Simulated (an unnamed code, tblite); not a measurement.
# The cluster C3B: spin-state energies by level, part 2 of 2

Is the doublet the ground state of the cluster C3B? Other spin states are computed and compared level by level.

unnamed code, Gaussian basis; as each input shows. The steps go on from the part before.

## Step 11: Quartet, LDA/def2-TZVP

The input, in.yaml:

```yaml
crystal:
  periodic: [false, false, false]
  atoms:
    - {symbol: B, position_ang: [-0.331663, -0.858146, -1.798584]}
    - {symbol: C, position_ang: [0.109363, 0.282993, 0.593108]}
    - {symbol: C, position_ang: [-0.102878, -0.265856, -0.557355]}
    - {symbol: C, position_ang: [0.325178, 0.841008, 1.762832]}
basis:
  gaussian: {orbitals: def2-TZVP, initial_orbitals: start.molden}
magnetization: {spin_polarized: true, initial_magnetization: 3}
hamiltonian: {xc: lda}
scf: {omitted_lower_state_checks: [starts]}
output: {orbitals: {seedname: orbitals}}
```

The run is started by

```bash
> dft run in.yaml --threads 4 --pin off --events-out ev --progress --plain --max-ram 3916MiB
```

What it wrote:

```text
Functional definition: SPW92
  name "SPW92"
  cite "Dirac, Proc. Camb. Phil. Soc. 26, 376 (1930) doi:10.1017/S0305004100016108"
  cite "Slater, Phys. Rev. 81, 385 (1951) doi:10.1103/PhysRev.81.385"
  cite "Perdew & Wang, Phys. Rev. B 45, 13244 (1992) doi:10.1103/PhysRevB.45.13244"
  exchange = slater_x
  correlation = pw_c
these checks for a lower state are left out or cut short: starts
709 factors; their error is unknown
mean field evaluation 1: about -3742.5521 eV, gradient 2.2e1 eV
mean field evaluation 2: about -3742.8671 eV, gradient 4.9e-1 eV
mean field evaluation 4: about -3742.8643 eV, gradient 2.6e-1 eV
mean field evaluation 8: about -3742.8645 eV, gradient 2.1e-5 eV
mean field -3742.86445694 eV, -137.5477317879 hartree, gradient 2.1e-5 eV, S^2 3.762046; 0 other end points of the search recorded, 0 dependent functions left out
reference -3742.86449181 eV, -137.5477330695 hartree; 13, 10 occupied and 111, 114 virtual orbitals, 709 factors
Total energy: -3742.86449181 eV, -137.5477330695 hartree
Checks for a lower state left out: starts
```

Run time: 0.5 s. Hardware: 4 threads of Arm Neoverse V1, shared host.

HOMO -6.90 eV, LUMO -5.65 eV (over both spins); ⟨S²⟩ 3.762 (pure: 3.75).

## Step 12: Quartet, HF/def2-TZVP

Edit in.yaml of step 11 so:

```diff
@@ -10,3 +10,3 @@
 magnetization: {spin_polarized: true, initial_magnetization: 3}
-hamiltonian: {xc: lda}
+hamiltonian: {xc: hf}
 scf: {omitted_lower_state_checks: [starts]}
```

Same command.

What it wrote:

```text
Functional definition: HF
  name "HF"
  cite "Fock, Z. Phys. 61, 126 (1930) doi:10.1007/BF01340294"
  parent pbe
  exchange = exact_x
  correlation = 0
these checks for a lower state are left out or cut short: starts
924 factors; their error is unknown
mean field evaluation 1: about -3756.3635 eV, gradient 1.4e1 eV
mean field evaluation 2: about -3757.0016 eV, gradient 7.9e-1 eV
mean field evaluation 4: about -3757.0900 eV, gradient 4.6e-1 eV
mean field evaluation 8: about -3757.0907 eV, gradient 1.1e-5 eV
mean field -3757.09066518 eV, -138.0705352980 hartree, gradient 1.1e-5 eV, S^2 3.974228; 0 other end points of the search recorded, 0 dependent functions left out
reference -3757.09066518 eV, -138.0705352980 hartree; 13, 10 occupied and 111, 114 virtual orbitals, 924 factors
Total energy: -3757.09066518 eV, -138.0705352980 hartree
Checks for a lower state left out: starts
```

Wall time 0.8 s (4 threads of Arm Neoverse V1, shared host).

Report: HOMO -10.38 eV, LUMO 0.00 eV (over both spins); ⟨S²⟩ 3.974 (pure: 3.75). Doubts: spin contamination.

## Step 13: Quartet, HF/6-31G

Edit in.yaml of step 12 so:

```diff
@@ -8,3 +8,3 @@
 basis:
-  gaussian: {orbitals: def2-TZVP, initial_orbitals: start.molden}
+  gaussian: {orbitals: 6-31G}
 magnetization: {spin_polarized: true, initial_magnetization: 3}
```

The command is unchanged.

What it wrote:

```text
Functional definition: HF
  name "HF"
  cite "Fock, Z. Phys. 61, 126 (1930) doi:10.1007/BF01340294"
  parent pbe
  exchange = exact_x
  correlation = 0
these checks for a lower state are left out or cut short: starts
507 factors; integrals over basis functions are off by at most 1.9e-4 eV
mean field evaluation 1: about -3750.3623 eV, gradient 1.7e1 eV
mean field evaluation 2: about -3750.6724 eV, gradient 1.7e1 eV
mean field evaluation 4: about -3754.1004 eV, gradient 4.0e0 eV
mean field evaluation 8: about -3754.5081 eV, gradient 2.1e-1 eV
mean field evaluation 16: about -3754.5259 eV, gradient 2.1e-5 eV
mean field -3754.52590097 eV, -137.9762819516 hartree, gradient 2.1e-5 eV, S^2 3.915168; 0 other end points of the search recorded, 0 dependent functions left out
reference -3754.52590097 eV, -137.9762819516 hartree; 13, 10 occupied and 23, 26 virtual orbitals, 507 factors
Total energy: -3754.52590097 eV, -137.9762819516 hartree
Checks for a lower state left out: starts
```

Run time: 0.15 s. Hardware: 4 threads of Arm Neoverse V1, shared host.

Report: HOMO -9.93 eV, LUMO 0.22 eV (over both spins); ⟨S²⟩ 3.915 (pure: 3.75). Doubts: spin contamination.

## Step 14: Quartet, B3LYP-D4/6-31G

Edit in.yaml of step 13 so:

```diff
@@ -10,3 +10,3 @@
 magnetization: {spin_polarized: true, initial_magnetization: 3}
-hamiltonian: {xc: hf}
+hamiltonian: {xc: {name: B3LYP}, dispersion: d4}
 scf: {omitted_lower_state_checks: [starts]}
```

Launched as before.

What it wrote, cut to the lines that bear on the results:

```text
Functional definition: B3LYP
  name "B3LYP"
  cite "Stephens, Devlin, Chabalowski & Frisch, J. Phys. Chem. 98, 11623 (1994) doi:10.1021/j100096a001"
  cite "Becke, Phys. Rev. A 38, 3098 (1988) doi:10.1103/PhysRevA.38.3098"
  cite "Lee, Yang & Parr, Phys. Rev. B 37, 785 (1988) doi:10.1103/PhysRevB.37.785"
  cite "Vosko, Wilk & Nusair, Can. J. Phys. 58, 1200 (1980) doi:10.1139/p80-159"
[...]
507 factors; integrals over basis functions are off by at most 1.9e-4 eV
[...]
mean field -3777.45830910 eV, -138.8190324061 hartree, gradient 7.3e-5 eV, S^2 3.775358; 0 other end points of the search recorded, 0 dependent functions left out
reference -3777.45851461 eV, -138.8190399586 hartree; 13, 10 occupied and 23, 26 virtual orbitals, 507 factors
Total energy: -3777.58977275 eV, -138.8238636061 hartree
Checks for a lower state left out: starts
```

Wall time 0.4 s (4 threads of Arm Neoverse V1, shared host).

From the report: HOMO -7.15 eV, LUMO -4.27 eV (over both spins); ⟨S²⟩ 3.775 (pure: 3.75).

## Step 15: Quartet, CCSD(T)/def2-TZVPP

Edit in.yaml of step 14 so:

```diff
@@ -8,6 +8,6 @@
 basis:
-  gaussian: {orbitals: 6-31G}
+  gaussian: {orbitals: def2-TZVPP, initial_orbitals: start.molden}
 magnetization: {spin_polarized: true, initial_magnetization: 3}
-hamiltonian: {xc: {name: B3LYP}, dispersion: d4}
-scf: {omitted_lower_state_checks: [starts]}
+correlation: {method: ccsd_t}
+scf: {omitted_lower_state_checks: [starts, cluster_reference]}
 output: {orbitals: {seedname: orbitals}}
```

Same command.

What it wrote, cut to the lines that bear on the results:

```text
Functional definition: HF
  name "HF"
  cite "Fock, Z. Phys. 61, 126 (1930) doi:10.1007/BF01340294"
  parent pbe
[...]
786 factors; integrals over basis functions are off by at most 1.1e-3 eV
[...]
mean field -3757.09072673 eV, -138.0705375599 hartree, gradient 2.2e-6 eV, S^2 3.974228; 0 other end points of the search recorded, 0 dependent functions left out
4 core orbitals not correlated: weight in the atoms' cores, before any rotation towards them, 1.000 or more for the frozen orbitals, at most 0.000 for the correlated occupied ones
reference -3757.09072673 eV, -138.0705375599 hartree; 9, 6 occupied and 111, 114 virtual orbitals, 786 factors
second order -11.68628494 eV of doubles, -0.00000000 eV of singles
cycle   1  -11.87921253 eV  change   -1.9e-1 eV  update   1.2e-1
[...]
cycle  13  -12.48814530 eV  change   -1.3e-5 eV  update   1.2e-5
perturbative correction -0.81328760 eV, -0.0298877681 hartree
Total energy: -3770.39215964 eV, -138.5593562030 hartree
Checks for a lower state left out: starts, cluster_reference
```

It took 6 s on 4 threads of Arm Neoverse V1, shared host; peak memory 0.9 GiB.

Report: Hartree-Fock HOMO -10.38 eV, LUMO 0.00 eV (over both spins); ⟨S²⟩ 3.974 (pure: 3.75); T1 0.035. Doubts: spin contamination.

## Step 16: Quartet, MP2/def2-TZVP

Edit in.yaml of step 15 so:

```diff
@@ -8,6 +8,6 @@
 basis:
-  gaussian: {orbitals: def2-TZVPP, initial_orbitals: start.molden}
+  gaussian: {orbitals: def2-TZVP, initial_orbitals: start.molden}
 magnetization: {spin_polarized: true, initial_magnetization: 3}
-correlation: {method: ccsd_t}
-scf: {omitted_lower_state_checks: [starts, cluster_reference]}
+correlation: {method: mp2}
+scf: {omitted_lower_state_checks: [starts]}
 output: {orbitals: {seedname: orbitals}}
```

Launched as before.

What it wrote:

```text
Functional definition: HF
  name "HF"
  cite "Fock, Z. Phys. 61, 126 (1930) doi:10.1007/BF01340294"
  parent pbe
  exchange = exact_x
  correlation = 0
these checks for a lower state are left out or cut short: starts
786 factors; integrals over basis functions are off by at most 1.1e-3 eV
mean field evaluation 1: about -3756.4302 eV, gradient 1.4e1 eV
mean field evaluation 2: about -3757.0659 eV, gradient 7.9e-1 eV
mean field evaluation 4: about -3757.0907 eV, gradient 6.7e-2 eV
mean field evaluation 8: about -3757.0907 eV, gradient 2.2e-6 eV
mean field -3757.09072673 eV, -138.0705375599 hartree, gradient 2.2e-6 eV, S^2 3.974228; 0 other end points of the search recorded, 0 dependent functions left out
4 core orbitals not correlated: weight in the atoms' cores, before any rotation towards them, 1.000 or more for the frozen orbitals, at most 0.000 for the correlated occupied ones
reference -3757.09072673 eV, -138.0705375599 hartree; 9, 6 occupied and 111, 114 virtual orbitals, 786 factors
second order -11.68628494 eV of doubles, -0.00000000 eV of singles
Total energy: -3768.77701168 eV, -138.5000006103 hartree
Checks for a lower state left out: starts
```

Wall time 0.6 s (4 threads of Arm Neoverse V1, shared host).

Hartree-Fock HOMO -10.38 eV, LUMO 0.00 eV (over both spins); ⟨S²⟩ 3.974 (pure: 3.75). Doubts: spin contamination.

## Step 17: Quartet, RPA/def2-TZVP

Edit in.yaml of step 16 so:

```diff
@@ -10,4 +10,4 @@
 magnetization: {spin_polarized: true, initial_magnetization: 3}
-correlation: {method: mp2}
+hamiltonian: {xc: pbe}
+correlation: {method: rpa}
 scf: {omitted_lower_state_checks: [starts]}
-output: {orbitals: {seedname: orbitals}}
```

The command is unchanged.

What it wrote, cut to the lines that bear on the results:

```text
Functional definition: PBE
  name "PBE"
  cite "Perdew, Burke & Ernzerhof, Phys. Rev. Lett. 77, 3865 (1996) doi:10.1103/PhysRevLett.77.3865"
  parent pbe
[...]
786 factors; integrals over basis functions are off by at most 1.1e-3 eV
[...]
mean field -3774.57868925 eV, -138.7132083286 hartree, gradient 2.3e-6 eV, S^2 3.768647; 0 other end points of the search recorded, 0 dependent functions left out
4 core orbitals not correlated: weight in the atoms' cores, before any rotation towards them, 1.000 or more for the frozen orbitals, at most 0.000 for the correlated occupied ones
reference -3755.89017025 eV, -138.0264179230 hartree; 9, 6 occupied and 111, 114 virtual orbitals, 786 factors
Total energy: -3776.76733633 eV, -138.7936396251 hartree
Checks for a lower state left out: starts
```

Run time: 1.2 s. Hardware: 4 threads of Arm Neoverse V1, shared host.

From the report: ⟨S²⟩ 3.769 (pure: 3.75).

## Step 18: Fields of the quartet

The fields below are evaluated on a grid from the run's orbitals.

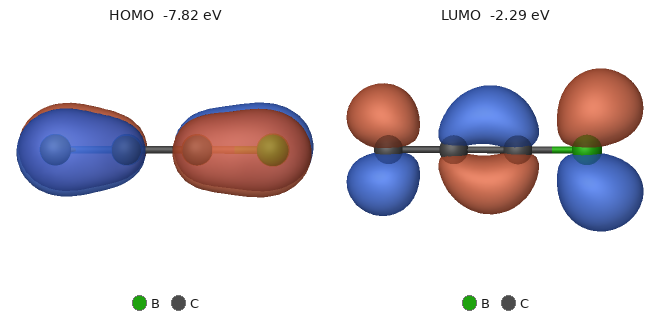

PBE0-D4/def2-TZVP orbitals (alpha spin) near the gap, drawn at the value that encloses 70 % of each; the two colours are the two signs.

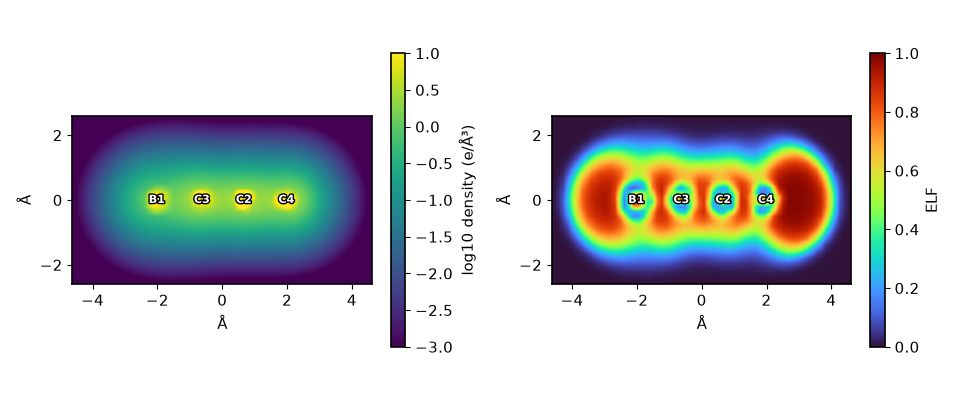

Density (left) and ELF (right) in a plane through or near 4 of the atoms.

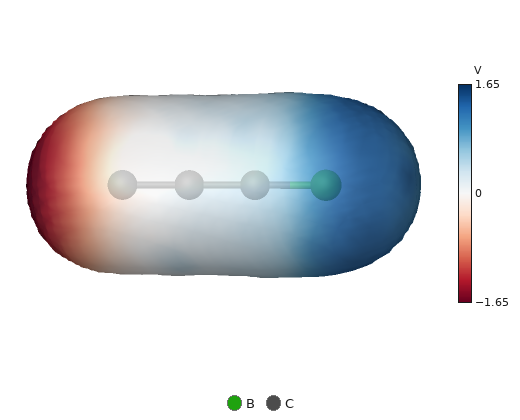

Electrostatic potential on the surface of density 0.002 e/bohr³; red is low, blue high. It runs from -1.65 V near C4 to 1.41 V near B1.

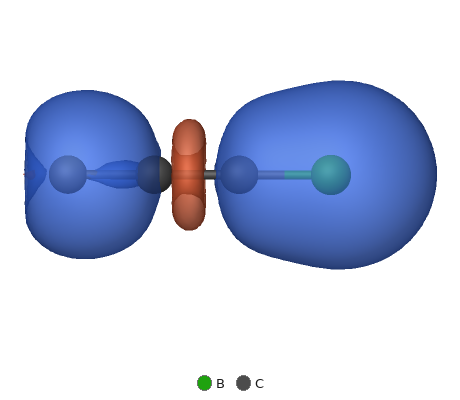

Spin density at ±0.03 e/Å³ (alpha excess blue, beta excess red).

## Step 19: Quartet less doublet

The doublet's energies are those of its earlier runs, whose logs aren't repeated here.

```csv
level,quartet less doublet (kcal/mol),time
GFN1-xTB,+2.4,-
GFN2-xTB,+4.5,-
HF/6-31G†,-23.6,0.6 s
HF/def2-TZVP†,-14.1,1.8 s
HF/def2-TZVPP†,-14.1,
LDA/def2-TZVP†,-12.2,1.5 s
PBE-D4/def2-TZVP†,-10.1,3.2 s
BLYP-D4/def2-TZVP†,-7.9,6.4 s
r2SCAN-D4/def2-TZVP†,-9.7,13 s
B3LYP-D4/6-31G†,-10.3,3.2 s
PBE0-D4/def2-TZVP†,-10.9,30 s
LC-ωPBE/def2-TZVP†,-11.9,3.6 s
B2PLYP/def2-TZVP†,-9.0,9.5 s
RPA/def2-TZVP†,-10.0,8.3 s
MP2/def2-TZVP†,-23.7,3.3 s
MP2/def2-TZVPP†,-23.7,
CCSD/def2-TZVPP†,-11.7,
CCSD(T)/def2-TZVPP†,-10.3,22 s
```

Times add the two runs. † marks a level with a doubtful state (flagged, unstable, out of aufbau order, or strongly spin-contaminated); such levels are left out of the summary. Tight binding without a spin term can't rank spin states. CCSD(T)/def2-TZVPP is no safe reference here (large T1 diagnostic, spin contamination, state flagged by the program).

## Step 20: Summary of results

What follows sums up all 2 parts.

| quantity | value |
| --- | --- |
| quartet less doublet | no functional free of doubt |

In words: At every functional the quartet or the doublet is doubtful, so no splitting is quoted. These are electronic energies, without zero-point motion, entropy or surroundings.
